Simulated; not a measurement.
# CaO (Fm-3m): V_O, q = +1

One charge state (+1) of a vacancy in CaO (Fm-3m), run in a cell of 54 host atoms with 1 O taken out.

Main program and level: unnamed code; plane-wave PAW DFT, r2SCAN; relaxation and single points of a defect supercell at fixed charge in a uniform background.

## (1) Starting point

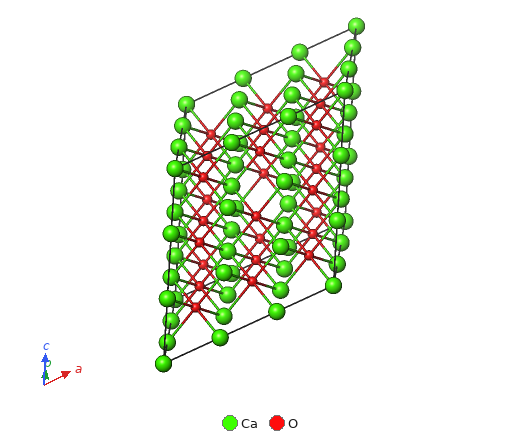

Start, viewed slightly off an axis; calcium green, oxygen red. Bonds to atoms that aren't drawn are left out. Some periodic images of atoms are drawn too.

The cell holds 53 atoms: 27 Ca and 26 O. Its edges and angles: a = 10.173 Å, b = 10.173 Å, c = 10.173 Å, α = 60.0°, β = 60.0°, γ = 60.0°. It derives from CaO (space group Fm-3m). Nearest the centre at fractional (0.500, 0.500, 0.500): Ca46 at 2.40 Å, Ca50 at 2.40 Å, Ca34 at 2.40 Å, Ca28 at 2.40 Å, Ca44 at 2.40 Å, Ca32 at 2.40 Å, O22 at 3.39 Å, O24 at 3.39 Å. The cell carries charge +1.

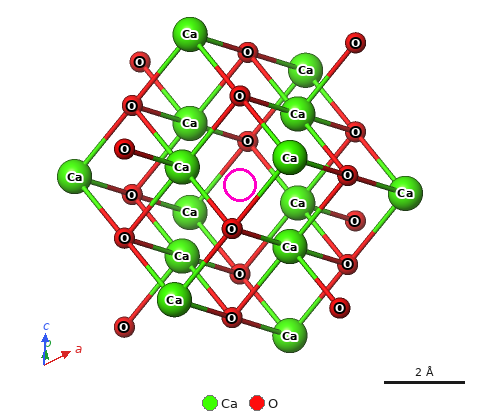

The atoms within 5 Å of the centre. A ring marks the centre wherever it is empty.

Screening for the image-charge correction: ε∞ = 3.85, ε0 = 16.67, computed on the host (DFPT, PBEsol, on the r2SCAN cell), and a cell off the functional's own equilibrium shifts the ionic part.

The cell's shortest repeat is 10.2 Å.

Spin is on, and the cell's moment is fixed at 1 μB.

## (2) Geometry, r2SCAN

Each atom starts 0.05 Å or so off its site in a random direction: a symmetric start keeps its symmetry, and would miss off-centre moves and Jahn–Teller distortions. Forces are taken at one point at (¼, ¼, ¼). The cell holds 1 electron fewer than the neutral one, with a uniform background that keeps it neutral on the whole. The electron count is odd, so at least one spin is unpaired; this run locks the moment at 1 μB.

File qp1_M1.relax/input.yaml:

```yaml
crystal:
  lattice:
    - [0.0, 7.19307716, 7.19307716]
    - [7.19307716, 0.0, 7.19307716]
    - [7.19307716, 7.19307716, 0.0]
  atoms:
    - { symbol: Ca, position: [0.0, 0.0, 0.0] }
    - { symbol: O, position: [0.16666667, 0.16666667, 0.16666667] }
    - { symbol: Ca, position: [0.0, 0.0, 0.33333333] }
    - { symbol: O, position: [0.16666667, 0.16666667, 0.5] }
    - { symbol: Ca, position: [0.0, 0.0, 0.66666667] }
    - { symbol: O, position: [0.16666667, 0.16666667, 0.83333333] }
    - { symbol: Ca, position: [0.0, 0.33333333, 0.0] }
    - { symbol: O, position: [0.16666667, 0.5, 0.16666667] }
    - { symbol: Ca, position: [0.0, 0.33333333, 0.33333333] }
    - { symbol: O, position: [0.16666667, 0.5, 0.5] }
    - { symbol: Ca, position: [0.0, 0.33333333, 0.66666667] }
    - { symbol: O, position: [0.16666667, 0.5, 0.83333333] }
    - { symbol: Ca, position: [0.0, 0.66666667, 0.0] }
    - { symbol: O, position: [0.16666667, 0.83333333, 0.16666667] }
    - { symbol: Ca, position: [0.0, 0.66666667, 0.33333333] }
    - { symbol: O, position: [0.16666667, 0.83333333, 0.5] }
    - { symbol: Ca, position: [0.0, 0.66666667, 0.66666667] }
    - { symbol: O, position: [0.16666667, 0.83333333, 0.83333333] }
    - { symbol: Ca, position: [0.33333333, 0.0, 0.0] }
    - { symbol: O, position: [0.5, 0.16666667, 0.16666667] }
    - { symbol: Ca, position: [0.33333333, 0.0, 0.33333333] }
    - { symbol: O, position: [0.5, 0.16666667, 0.5] }
    - { symbol: Ca, position: [0.33333333, 0.0, 0.66666667] }
    - { symbol: O, position: [0.5, 0.16666667, 0.83333333] }
    - { symbol: Ca, position: [0.33333333, 0.33333333, 0.0] }
    - { symbol: O, position: [0.5, 0.5, 0.16666667] }
    - { symbol: Ca, position: [0.33333333, 0.33333333, 0.33333333] }
    - { symbol: Ca, position: [0.33333333, 0.33333333, 0.66666667] }
    - { symbol: O, position: [0.5, 0.5, 0.83333333] }
    - { symbol: Ca, position: [0.33333333, 0.66666667, 0.0] }
    - { symbol: O, position: [0.5, 0.83333333, 0.16666667] }
    - { symbol: Ca, position: [0.33333333, 0.66666667, 0.33333333] }
    - { symbol: O, position: [0.5, 0.83333333, 0.5] }
    - { symbol: Ca, position: [0.33333333, 0.66666667, 0.66666667] }
    - { symbol: O, position: [0.5, 0.83333333, 0.83333333] }
    - { symbol: Ca, position: [0.66666667, 0.0, 0.0] }
    - { symbol: O, position: [0.83333333, 0.16666667, 0.16666667] }
    - { symbol: Ca, position: [0.66666667, 0.0, 0.33333333] }
    - { symbol: O, position: [0.83333333, 0.16666667, 0.5] }
    - { symbol: Ca, position: [0.66666667, 0.0, 0.66666667] }
    - { symbol: O, position: [0.83333333, 0.16666667, 0.83333333] }
    - { symbol: Ca, position: [0.66666667, 0.33333333, 0.0] }
    - { symbol: O, position: [0.83333333, 0.5, 0.16666667] }
    - { symbol: Ca, position: [0.66666667, 0.33333333, 0.33333333] }
    - { symbol: O, position: [0.83333333, 0.5, 0.5] }
    - { symbol: Ca, position: [0.66666667, 0.33333333, 0.66666667] }
    - { symbol: O, position: [0.83333333, 0.5, 0.83333333] }
    - { symbol: Ca, position: [0.66666667, 0.66666667, 0.0] }
    - { symbol: O, position: [0.83333333, 0.83333333, 0.16666667] }
    - { symbol: Ca, position: [0.66666667, 0.66666667, 0.33333333] }
    - { symbol: O, position: [0.83333333, 0.83333333, 0.5] }
    - { symbol: Ca, position: [0.66666667, 0.66666667, 0.66666667] }
    - { symbol: O, position: [0.83333333, 0.83333333, 0.83333333] }
  host:
    repeats: [3, 3, 3]
    atoms:
      - { symbol: Ca, position: [0.0, 0.0, 0.0] }
      - { symbol: O, position: [0.5, 0.5, 0.5] }
total_charge: 1
basis:
  ecutwfc: 500
  xc_grid: 2
hamiltonian:
  xc: r2scan
  pseudopotentials: { kind: paw, paw: { folder: soft_1 } }
kpoints:
  mp_grid: { grid: [1, 1, 1], shift: [0.25, 0.25, 0.25] }
magnetization:
  spin_polarized: true
  initial_magnetization: 1
  spin_locking: { lock_magnetization: hard }
scf:
  occupations: { method: fixed }
  max_iter: 80
output:
  forces: true
  charged_corrections:
    epsilon: 3.85
    static_epsilon: 16.67
    defect_position: [0.5, 0.5, 0.5]
relax:
  f_tol: 0.02
  max_steps: 80
  random_displacement: { amplitude: 0.05, seed: 4572 }
checkpoint:
  write: "../qp1_M1.relax.run"
  compress: false
  write_wavefunctions: true
  write_every: 100000
```

Run with:

```console
$ dft run input.yaml --threads 8 --pin off --max-ram 15073MiB --backend cpu --events-out ev --progress --plain --runs-dir out
```

Numbers of over 12 decimals in the logs are rounded to 6 here.

What it wrote:

```text
[... repeated set-up lines and file paths are left out, and long positions are rounded to six places ...]
Warning: This run holds its total moment fixed (magnetization.spin_locking.lock_magnetization: hard) and mixes its density by anderson or broyden (scf.mixing.algorithm, typed or taken by auto). [...]
Engine: dft, aarch64-unknown-linux-gnu
Pseudopotentials: kind: paw
Pseudopotential: Ca, paw, valence charge 10, recommended cutoff 500 eV (meta_gga), soft_1/Ca.paw
Pseudopotential: O, paw, valence charge 6, recommended cutoff 500 eV (meta_gga), soft_1/O.paw
Functional definition: r2SCAN
  parameter k0 = 0.174
  parameter k1 = 0.065
  parameter a1 = 4.9479
  exchange = r2scan_x(k0 = k0, k1 = k1, a1 = a1)
  correlation = r2scan_c
Crystal: 53 atoms, lattice volume = 744.345 Å³
Basis set: ecut = 500 eV, 18883 PW (Γ), exchange–correlation on 150×150×150 points (8 copies of the dense FFT grid, shifted against one another)
Bands: 266, of which v1, the nominal top of the filled ones, is band 213 counted from 1 (212 counted from 0)
Symmetry: 1 space group operations
k-points: 1
Non-local potential: Ca, projectors of the file, l = 0: 3, l = 1: 2, l = 2: 2
Non-local potential: O, projectors of the file, l = 0: 2, l = 1: 2, l = 2: 1
PAW form: soft (Blöchl's): semilocal exchange-correlation on the pseudo side does not see the compensation charge
PAW frozen core: Ca, regenerated for the run's functional (the file was generated under x = pbe(κ = 0.804, μ = 0.219515), c = pbe(β = 0.066725))
PAW frozen core: O, regenerated for the run's functional (the file was generated under x = pbe(κ = 0.804, μ = 0.219515), c = pbe(β = 0.066725))
PAW one-centre angular grid: Ca, 302 points (default); XC on 160 Gauss nodes
PAW one-centre angular grid: O, 302 points (default); XC on 160 Gauss nodes
Initial density: superposition of atomic densities (chi_scale 0.1, normalization cell, long waves kept (reshape's long-wave potential 0.32 eV rms))
Starting moments: Σ|m| = 1 μB on 53 of 53 sites
Initial wavefunctions: pseudopotential atomic-orbital guess
Functional: x = r2scan, c = r2scan; τ floored in thin density (d = 2e-4 eV/Å³)
SCF iter   1: F=—  HF=-64081.091424 eV  |F-HF|=—  |Δ(HF+E_count)|=         —  Δρ=4.42e-2 (↑4.39e-2 ↓4.42e-2)  dr2=5.24e1  dr2_τ=3.02e-1  dr2_m=4.79e-2  M=1.000 μB ∫|m|=1.060 μB  β_m=1.20  ethr=3.10e-3  ⟨swp⟩=11.0  Hψ=2265  notcnv=0  defer=94
preconditioner: auto → Resta (q_TF=auto, 2.485 Å⁻¹)  ε∞=3.0  [insulator: Δε(μ)=0.558 eV  Ē_g=18.311 eV  n_scr=180 (ndim 8)  ℏωp=26.2 eV  f_vac=0.000  ε∞_Penn≈3.0]
spin=Collinear: Resta preconditioning applied to the charge; magnetization (m = ρ↑ − ρ↓) channel mixes plain (no charge-response kernel on spin).
SCF iter   2: F=—  HF=-64075.650678 eV  |F-HF|=—  |Δ(HF+E_count)|=    5.44e0  Δρ=1.90e-2 (↑1.90e-2 ↓1.89e-2)  dr2=1.13e1  dr2_τ=2.18e-1  dr2_m=3.58e-3  M=1.000 μB ∫|m|=1.106 μB  β_m=1.20  ethr=3.10e-3  ⟨swp⟩=4.0  Hψ=1088  notcnv=0  defer=101  κ⁻¹=1.0e0(r=1)
SCF iter   3: F=—  HF=-64075.209184 eV  |F-HF|=—  |Δ(HF+E_count)|=   4.41e-1  Δρ=1.22e-2 (↑1.22e-2 ↓1.22e-2)  dr2=4.94e0  dr2_τ=5.65e-2  dr2_m=1.92e-4  M=1.000 μB ∫|m|=1.066 μB  β_m=1.20  ethr=2.65e-3  ⟨swp⟩=3.5  Hψ=850  notcnv=0  defer=100  κ⁻¹=3.7e-2(r=2)
SCF iter   4: F=—  HF=-64076.385716 eV  |F-HF|=—  |Δ(HF+E_count)|=    1.18e0  Δρ=4.67e-3 (↑4.64e-3 ↓4.67e-3)  dr2=5.44e-1  dr2_τ=9.37e-3  dr2_m=5.19e-4  M=1.000 μB ∫|m|=1.038 μB  β_m=1.20  ethr=1.16e-3  ⟨swp⟩=2.5  Hψ=877  notcnv=0  defer=100  κ⁻¹=7.0e-3(r=3)
SCF iter   5: F=—  HF=-64076.548102 eV  |F-HF|=—  |Δ(HF+E_count)|=   1.62e-1  Δρ=2.89e-3 (↑2.89e-3 ↓2.88e-3)  dr2=1.36e-1  dr2_τ=3.78e-3  dr2_m=2.91e-5  M=1.000 μB ∫|m|=1.037 μB  β_m=1.20  ethr=1.28e-4  ⟨swp⟩=4.5  Hψ=949  notcnv=0  defer=100  κ⁻¹=8.4e-4(r=4)
SCF iter   6: F=—  HF=-64076.591767 eV  |F-HF|=—  |Δ(HF+E_count)|=   4.37e-2  Δρ=5.43e-4 (↑5.43e-4 ↓5.20e-4)  dr2=5.21e-3  dr2_τ=1.50e-4  dr2_m=1.00e-4  M=1.000 μB ∫|m|=1.037 μB  β_m=1.20  ethr=3.21e-5  ⟨swp⟩=3.0  Hψ=774  notcnv=0  defer=100  κ⁻¹=1.3e-4(r=5)
SCF iter   7: F=—  HF=-64076.595700 eV  |F-HF|=—  |Δ(HF+E_count)|=   3.93e-3  Δρ=2.73e-4 (↑2.72e-4 ↓2.73e-4)  dr2=9.20e-4  dr2_τ=5.71e-5  dr2_m=7.16e-6  M=1.000 μB ∫|m|=1.036 μB  β_m=1.20  ethr=1.23e-6  ⟨swp⟩=3.5  Hψ=660  notcnv=0  defer=103  κ⁻¹=1.6e-5(r=6)
SCF iter   8: F=—  HF=-64076.596400 eV  |F-HF|=—  |Δ(HF+E_count)|=   7.01e-4  Δρ=1.73e-4 (↑1.73e-4 ↓1.72e-4)  dr2=3.14e-4  dr2_τ=2.22e-5  dr2_m=3.36e-6  M=1.000 μB ∫|m|=1.036 μB  β_m=1.20  ethr=2.16e-7  ⟨swp⟩=2.5  Hψ=810  notcnv=0  defer=103  κ⁻¹=4.7e-6(r=7)
SCF iter   9: F=—  HF=-64076.596938 eV  |F-HF|=—  |Δ(HF+E_count)|=   5.38e-4  Δρ=4.07e-5 (↑3.69e-5 ↓4.07e-5)  dr2=2.24e-5  dr2_τ=8.77e-7  dr2_m=1.56e-7  M=1.000 μB ∫|m|=1.036 μB  β_m=1.20  ethr=7.38e-8  ⟨swp⟩=2.0  Hψ=867  notcnv=0  defer=103  κ⁻¹=4.8e-7(r=8)
SCF iter  10: F=-64076.596936 eV  HF=-64076.596936 eV  |F-HF|=2.27e-7  |Δ(HF+E_count)|=   2.22e-6  Δρ=1.38e-5 (↑1.38e-5 ↓1.29e-5)  dr2=4.29e-6  dr2_τ=6.28e-8  dr2_m=3.12e-8  M=1.000 μB ∫|m|=1.036 μB  ethr=2.35e-9  ⟨swp⟩=3.5  Hψ=1392  notcnv=0
SCF 1 converged in 10 iterations: F = -64076.596936 eV  dr2 = 4.29e-6
  greatest PAW one-centre occupation: 0.995 electrons in one spin orbital (limit 2), on the Ca atom at site 31 (counted from 0), in its partial waves of l = 0
relax step   1: F+E_penalty+E_count = -64076.59693562 eV  Δ(F+E_penalty+E_count) = +0.000e0 eV  max|allowed force component| = 1.890e0 eV/Å  Δτ_max = 0.0000 Å  (10 SCF iters, dr2 threshold 1.00e-5 eV, accepted)
[... the SCF cycles and remarks between the steps are left out from here to the last step ...]
relax step   2: F+E_penalty+E_count = -64077.52040455 eV  Δ(F+E_penalty+E_count) = -9.235e-1 eV  max|allowed force component| = 7.566e-1 eV/Å  Δτ_max = 0.1949 Å  (7 SCF iters, dr2 threshold 1.00e-4 eV, accepted)
relax step   3: F+E_penalty+E_count = -64077.76450263 eV  Δ(F+E_penalty+E_count) = -2.441e-1 eV  max|allowed force component| = 5.298e-2 eV/Å  Δτ_max = 0.0710 Å  (7 SCF iters, dr2 threshold 3.58e-5 eV, accepted)
SCF iter   1: F=—  HF=-64077.762436 eV  |F-HF|=—  |Δ(HF+E_count)|=         —  Δρ=1.16e-4 (↑1.12e-4 ↓1.16e-4)  dr2=4.20e-4  dr2_τ=6.86e-4  dr2_m=9.37e-7  M=1.000 μB ∫|m|=1.032 μB  β_m=1.20  ethr=6.38e-7  ⟨swp⟩=5.0  Hψ=1336  notcnv=0  defer=101
SCF iter   2: F=—  HF=-64077.763744 eV  |F-HF|=—  |Δ(HF+E_count)|=   1.31e-3  Δρ=7.79e-5 (↑7.62e-5 ↓7.79e-5)  dr2=2.01e-4  dr2_τ=2.88e-6  dr2_m=1.32e-7  M=1.000 μB ∫|m|=1.032 μB  β_m=1.20  ethr=9.89e-8  ⟨swp⟩=2.0  Hψ=996  notcnv=0  defer=101  κ⁻¹=1.0e0(r=1)
SCF iter   3: F=—  HF=-64077.763693 eV  |F-HF|=—  |Δ(HF+E_count)|=   5.08e-5  Δρ=3.49e-5 (↑3.49e-5 ↓3.40e-5)  dr2=3.12e-5  dr2_τ=6.38e-7  dr2_m=1.11e-7  M=1.000 μB ∫|m|=1.032 μB  β_m=1.20  ethr=4.74e-8  ⟨swp⟩=2.0  Hψ=810  notcnv=0  defer=97  κ⁻¹=1.0e-1(r=2)
SCF iter   4: F=—  HF=-64077.765143 eV  |F-HF|=—  |Δ(HF+E_count)|=   1.45e-3  Δρ=1.55e-5 (↑1.53e-5 ↓1.55e-5)  dr2=3.32e-6  dr2_τ=1.30e-7  dr2_m=8.81e-9  M=1.000 μB ∫|m|=1.032 μB  β_m=1.20  ethr=7.33e-9  ⟨swp⟩=2.0  Hψ=810  notcnv=0  defer=94  κ⁻¹=2.5e-3(r=3)
SCF iter   5: F=—  HF=-64077.765143 eV  |F-HF|=—  |Δ(HF+E_count)|=   2.53e-7  Δρ=7.47e-6 (↑7.47e-6 ↓7.41e-6)  dr2=8.41e-7  dr2_τ=3.18e-8  dr2_m=5.58e-9  M=1.000 μB ∫|m|=1.032 μB  β_m=1.20  ethr=7.82e-10  ⟨swp⟩=2.0  Hψ=678  notcnv=0  defer=94  κ⁻¹=5.0e-4(r=4)
SCF iter   6: F=—  HF=-64077.765143 eV  |F-HF|=—  |Δ(HF+E_count)|=   1.43e-7  Δρ=2.43e-6 (↑2.23e-6 ↓2.43e-6)  dr2=1.21e-7  dr2_τ=3.28e-9  dr2_m=3.91e-9  M=1.000 μB ∫|m|=1.032 μB  β_m=1.20  ethr=1.98e-10  ⟨swp⟩=2.0  Hψ=861  notcnv=0  defer=94  κ⁻¹=1.4e-4(r=5)
SCF iter   7: F=-64077.765143 eV  HF=-64077.765143 eV  |F-HF|=2.79e-9  |Δ(HF+E_count)|=   9.74e-9  Δρ=1.26e-6 (↑1.26e-6 ↓1.26e-6)  dr2=2.73e-8  dr2_τ=8.68e-10  dr2_m=1.21e-10  M=1.000 μB ∫|m|=1.032 μB  ethr=2.35e-11  ⟨swp⟩=3.5  Hψ=1391  notcnv=0
SCF 4 converged in 7 iterations: F = -64077.765143 eV  dr2 = 2.73e-8
relax step   4: F+E_penalty+E_count = -64077.76514336 eV  Δ(F+E_penalty+E_count) = -6.407e-4 eV  max|allowed force component| = 1.053e-2 eV/Å  Δτ_max = 0.0035 Å  (7 SCF iters, accepted)
NSCF: frozen V_eff on 1 k-points
the band table was solved once a step of the walk had ended and its energy, with any forces and stress, was formed, with the checks that follow a solve (2397 applications of the Hamiltonian). They found nothing against the state; [...]
iter 1 solved again at ethr=6.44e-12 eV; its pass at ethr=3.10e-3 eV (dr2=2.74e-8 eV) is discarded
SCF iter   1: F=—  HF=-64077.765143 eV  |F-HF|=—  |Δ(HF+E_count)|=         —  Δρ=1.26e-6 (↑1.26e-6 ↓1.26e-6)  dr2=2.73e-8  dr2_τ=8.68e-10  dr2_m=1.21e-10  M=1.000 μB ∫|m|=1.032 μB  β_m=1.20  ethr=6.44e-12  ⟨swp⟩=1.0  Hψ=1476  notcnv=0
SCF iter   2: F=-64077.765143 eV  HF=-64077.765143 eV  |F-HF|=3.67e-9  |Δ(HF+E_count)|=   2.18e-9  Δρ=9.17e-7 (↑9.13e-7 ↓9.17e-7)  dr2=1.56e-8  dr2_τ=4.64e-10  dr2_m=3.96e-12  M=1.000 μB ∫|m|=1.032 μB  ethr=6.42e-12  ⟨swp⟩=2.5  Hψ=972  notcnv=0
SCF 5 converged in 2 iterations: F = -64077.765143 eV  dr2 = 1.56e-8
NSCF: frozen V_eff on 1 k-points
the band table was solved once a step of the walk had ended and its energy, with any forces and stress, was formed, with the checks that follow a solve (1736 applications of the Hamiltonian). They found nothing against the state; [...]
SCF converged after 2 iterations
Stability not checked: this state was not tested for a lower state beside it, because the mixer in use, unlike msr1, does not test its closes by its own steps (another_mixer; see scf.mixing.algorithm and scf.lower_state_search)
Magnetization: 1.0000 μB (213.0000 up, 212.0000 down)
Absolute magnetization: 1.0349 μB (∫|ρ↑−ρ↓|, with the PAW one-centre terms)
Spin contamination: 0.0010 ħ² per cell (⟨S²⟩ above its minimum at these occupations)
Per-site moments (μB) at R_I (Å): [(0.000646304, 0.987576), (5.48343407438914e-5, 0.987099), (0.000539548, 0.987099), [... 50 left out ...]
Free energy (F): -64077.765143 eV
Harris-Foulkes:  -64077.765143 eV  (|F-HF|=3.67e-9)
Internal energy: -64077.765143 eV  (E = F + TS)
E sigma→0 (E₀):  -64077.765143 eV
Fermi energy:    9.151602 (↑ 9.151602, ↓ 7.262476) eV
--- Per-component energies (eV) ---
  E_band       = -3085.329570
  E_kinetic    = 11341.075154
  E_local      = -24326.405414  (includes V_loc(G=0)·N_el)
  E_nonlocal   = 3761.870010
  E_hartree    = 8149.933376
  E_xc         = -5324.469892
  E_vxc        = -7580.658331  (∫ρ·V_xc dr)
  E_paw        = -27801.123716  (= ΣΔE_a)
  E_vpaw       = -3046.618189  (= ΣTr[D̂ρ^β])
  E_aug_tail   = 0.006925  (compensation charges beyond the density's cutoff)
  E_vtau       = 465.533356  (kinetic-family band-sum trace: ∫τ·v_τ [+ j·A + Jᵃ·Aᵃ] dr)
  E_ewald      = -29871.863147
  E_core_change = -6.788439  (= ΣΔE_core)
  E_smearing   = -0.000000  (= −TS)
  E_closure    = -0.000000  (closes the sum)
  E_deformation_potential = 19.186714  (in the stress; not in F)
  Σ components = -64077.765143   (vs F -64077.765143, Δ=0.00e0)
--- Forces (eV/Å), atoms counted from 1 ---
  atom   1  Ca     0.00222029    -0.00102682    -0.00060079
  atom   2  O     -0.00471534    -0.00021075     0.00170436
  [... 9 atoms left out ...]
  atom  12  O     -0.00170576    -0.00012679    -0.00139177
  [... 3 atoms left out ...]
  atom  16  O     -0.00207650     0.00212325    -0.00133433
  [... 11 atoms left out ...]
  atom  28  Ca     0.00257014    -0.00030125    -0.00641075
  atom  29  O     -0.00207992     0.00051812     0.00176608
  [... 1 atom left out ...]
  atom  31  O     -0.00559385    -0.00243729    -0.00097899
  atom  32  Ca     0.00177720    -0.01006008    -0.00018822
  [... 1 atom left out ...]
  atom  34  Ca     0.00871280    -0.00013732     0.00306555
  [... 9 atoms left out ...]
  atom  44  Ca    -0.00247826    -0.00282215     0.00116279
  [... 1 atom left out ...]
  atom  46  Ca     0.00532285     0.00873921     0.00371178
  [... 3 atoms left out ...]
  atom  50  Ca     0.00708885     0.00541572     0.00881456
  [... 3 atoms left out ...]
  max |Σ_I F_I| component: 4.91e-2 eV/Å
--- Charged-cell corrections in eV (Makov–Payne, q = +1.000 e, ε = 16.670) ---
  F (periodic)     = -64077.765143  (uncorrected; the corrections below are reported, never added to it)
  E_corr1          = +0.137647  (monopole, q²α_M/2εL)
  F Makov-Payne    = -64077.627496  (F + E_corr1; no measured alignment; for a localised charge, not one spread in a band: unchecked)
  no potential alignment in this run, which stands beside a crystal: run the host's input off dft write-host-input, and read the two finished runs by dft place-levels (neither reads a slab, a wire or a sheet, whose cell leaves a vacuum)
--- Band table (eV) ---
  k-point 0 ↑: bands = ["-31.7810", "-31.7580", "-31.7557", "-31.7553", [... 258 left out ...] "15.7068", "15.7223", "15.7472", "15.7881"]
  k-point 0 ↓: bands = ["-31.7518", "-31.7291", "-31.7263", "-31.7259", [... 258 left out ...] "15.7260", "15.7276", "15.7673", "15.7927"]
--- Relaxed structure (4 steps of the walk, 4 accepted, 0 SCFs on fresh bases) ---
  F+E_penalty+E_count = -64077.76514336 eV   max|allowed force component| = 1.053e-2 eV/Å
  atoms:
    - { symbol: Ca, position: [0.000519, 0.000165, -0.000221] }
    - { symbol: O, position: [0.166794, 0.166588, 0.166293] }
    [... 9 atoms left out ...]
    - { symbol: O, position: [0.169406, 0.500211, 0.830921] }
    [... 3 atoms left out ...]
    - { symbol: O, position: [0.169398, 0.831330, 0.499798] }
    [... 11 atoms left out ...]
    - { symbol: Ca, position: [0.326069, 0.325717, 0.674084] }
    - { symbol: O, position: [0.500451, 0.500237, 0.830872] }
    [... 1 atom left out ...]
    - { symbol: O, position: [0.500455, 0.831292, 0.168850] }
    - { symbol: Ca, position: [0.326106, 0.674408, 0.325404] }
    [... 1 atom left out ...]
    - { symbol: Ca, position: [0.326178, 0.674552, 0.674268] }
    [... 9 atoms left out ...]
    - { symbol: Ca, position: [0.674832, 0.325645, 0.325386] }
    [... 1 atom left out ...]
    - { symbol: Ca, position: [0.674892, 0.325839, 0.674208] }
    [... 3 atoms left out ...]
    - { symbol: Ca, position: [0.674916, 0.674518, 0.325483] }
    [... 3 atoms left out ...]
```

Elapsed: 2.9 min, on 8 threads of Arm Neoverse N1, shared host; peak memory 3.2 GiB; 20 min of CPU time.

(Part 1 of 2 ends here.)

[Logs are printed without paths, hosts, clocks, repeated set-up lines and the standing remarks that a program may print on its own settings, such as how far it seeks lower states.]

[Hosts, paths, dates, database ids (printed as entryN), source tags and the programs' standing remarks are cut or masked in the printed files.]

[A defect's name tells the site on which it was built; relaxed atoms can leave that site.]

[For some hosts the program warned that the k-mesh of the response run may be too coarse for force constants and the static dielectric constant; such warnings are not shown here.]
